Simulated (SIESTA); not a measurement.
**A series of single points on CoIr**

System: CoIr (R-3m, 2 atoms in the cell).
Method: Kohn-Sham DFT of a periodic cell, PBEsol, PseudoDojo 0.4 standard, converted to PSML, spin-polarised (SIESTA 5.4.2).

The 7 runs differ only in the geometry, by an even scaling of the cell at fixed fractional positions. The structure derives from a Materials Project entry.

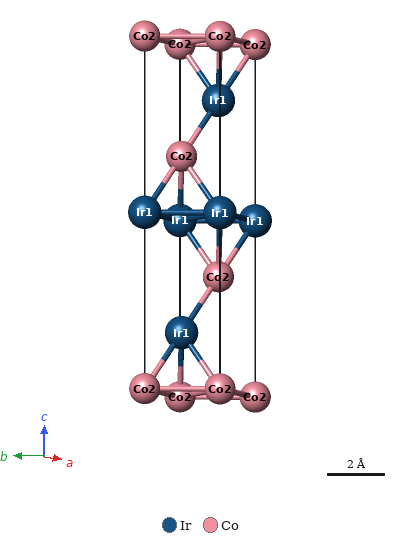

Figure 1. The structure of run 4 (ball-and-stick view of the cell 3 times as large as that of the calculation, set on its symmetry axes, seen at an oblique angle; atoms are numbered from 1 in the order of the input). An atom can appear more than once, as a periodic image.

### Input of run 4
```
SystemName                      CoIr
SystemLabel                     CoIr
NumberOfSpecies                 2
NumberOfAtoms                   2
%block ChemicalSpeciesLabel
  1  77 Ir
  2  27 Co
%endblock ChemicalSpeciesLabel

LatticeConstant                 1.0 Ang
%block LatticeVectors
     1.3242119532     0.7645341276     4.1647751762
    -1.3242119532     0.7645341276     4.1647751762
     0.0000000000    -1.5290682553     4.1647751762
%endblock LatticeVectors
AtomicCoordinatesFormat         Fractional
%block AtomicCoordinatesAndAtomicSpecies
     0.5000000000     0.5000000000     0.5000000000  1  Ir
     0.0000000000     0.0000000000     0.0000000000  2  Co
%endblock AtomicCoordinatesAndAtomicSpecies

%block kgrid.MonkhorstPack
    9   0   0  0.0
    0   9   0  0.0
    0   0   9  0.0
%endblock kgrid.MonkhorstPack
XC.Functional                   GGA
XC.Authors                      PBEsol
PAO.BasisSize                   DZP
PAO.EnergyShift                 0.003 Ry
Mesh.Cutoff                     800 Ry
Spin                            polarized
%block DM.InitSpin
    1   0.600
    2   2.000
%endblock DM.InitSpin
OccupationFunction              FD
ElectronicTemperature           0.05 eV
MaxSCFIterations                200
SCF.MustConverge                false
SCF.Mixer.Method                Pulay
SCF.Mixer.Weight                0.1
SCF.Mixer.History               10
SCF.DM.Tolerance                5.0e-05
SCF.H.Tolerance                 1.0e-03 eV
WriteForces                     true
Charge.Mulliken                 end
%block PAO.Basis
  Ir 5
  n=5 0 2
    2.799 0.000
  n=6 0 2
    6.762 0.000
  n=5 1 2
    3.326 0.000
  n=6 1 1
    6.762
  n=5 2 2
    5.613 0.000
  Co 5
  n=3 0 2
    2.527 0.000
  n=4 0 2
    7.312 0.000
  n=3 1 2
    2.827 0.000
  n=4 1 1
    7.312
  n=3 2 2
    4.649 0.000
%endblock PAO.Basis
```

Command:
```bash
siesta CoIr.fdf > CoIr.out 2>&1
```

Lattice vectors (Å) and fractional positions of run 4:
```
   1.324212    0.764534    4.164775
  -1.324212    0.764534    4.164775
   0.000000   -1.529068    4.164775
Ir  0.500000  0.500000  0.500000
Co  0.000000  0.000000  0.000000
```

Run 2 differs from it as follows:
```diff
-     1.3242119532     0.7645341276     4.1647751762
-    -1.3242119532     0.7645341276     4.1647751762
-     0.0000000000    -1.5290682553     4.1647751762
+     1.3063150032     0.7542013187     4.1084875306
+    -1.3063150032     0.7542013187     4.1084875306
+     0.0000000000    -1.5084026375     4.1084875306
```

### Results, with one run withheld

| run | volume per atom (Å³) | free energy per atom, from the lowest run given (meV) | pressure (GPa) |
| --- | --- | --- | --- |
| 1 | 11.890 | 33.93 | 18.22 |
| 2 | 12.143 | ? | ? |
| 3 | 12.396 | 0.79 | 3.39 |
| 4 | 12.649 | 0.00 | −2.17 |
| 5 | 12.902 | 7.41 | −7.25 |
| 6 | 13.155 | 22.96 | −12.36 |
| 7 | 13.408 | 45.98 | −16.45 |

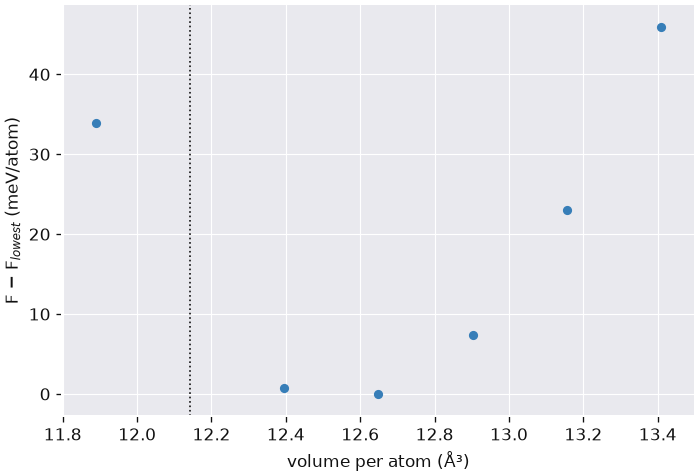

Figure 2. Free energy per atom of the runs given; the dotted line marks run 2.

What should run 2 give?

A cubic polynomial in V^(−2/3) (the Birch–Murnaghan form), fitted to the 6 runs given, misses them by at most 0.23 meV per atom. With x = V^(−2/3) − 0.18355 Å⁻², it reads F = 0.98446 − 2352.3 x + 7.4182e+05 x² + 3.9638e+05 x³ (meV per atom). At run 2 it gives 11.97 meV per atom, and the run itself gives 11.46. The slope of the fit gives a pressure −dF/dV of 10.32 GPa there, and the run prints 10.36 GPa. The fit has its minimum at 12.554 Å³ per atom, where V d²F/dV² gives 289 GPa. Cell shape and fractional positions are held, so this is the stiffness under even scaling; the relaxed bulk modulus wasn't computed. The fit misses that run by 0.51 meV per atom.

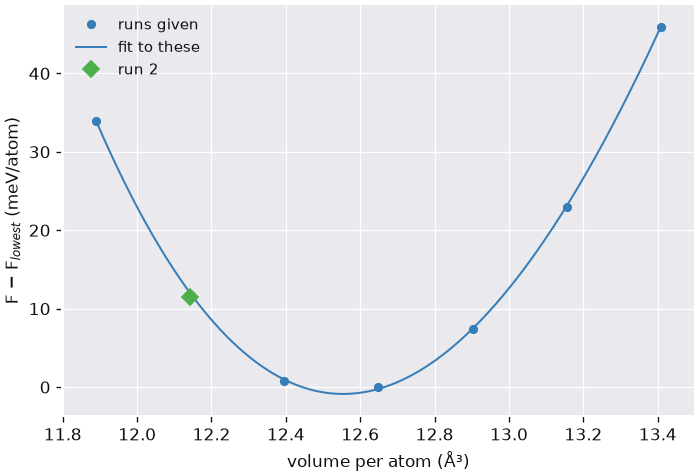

Figure 3. The fit and the withheld run.

### Some lines of the output (run 2)
```
[...]
outcell: Cell volume (Ang**3)        :     24.2867
stepf: Fermi-Dirac step function
siesta: Etot    =     -7276.757340
siesta: FreeEng =     -7276.774442
        iscf     Eharris(eV)        E_KS(eV)     FreeEng(eV)     dDmax    Ef(eV) dHmax(eV)
siesta: E_KS(eV) =            -7287.1617
siesta: E_KS - E_eggbox =     -7287.1617
siesta: Etot    =     -7287.161708
siesta: FreeEng =     -7287.184388
siesta:         Fermi =      -4.109467
siesta: Cell volume =         24.286695 Ang**3
    Orbital volume contribution        =           1.606183 eV
```

Notes on the run: xc_check: WARNING: Pseudopotential generated with GGA PBE functional. Points of doubt noted for this run: mulliken charges of long orbitals; valence orbitals made in semicore potential. Spin–orbit coupling is left out, which matters for Ir. With a small basis of atomic orbitals these values can differ much from converged plane-wave results.

Run times: 7 timed runs behind this (PBEsol single point; inputs of 2 atoms) took 3.8 to 5 min of wall time each (median 4.4 min), on one thread of Arm Neoverse V2. Launch command of the longest: `siesta < CoIr.fdf > CoIr.out 2>&1`. The hosts were shared with other jobs, which can slow a run.
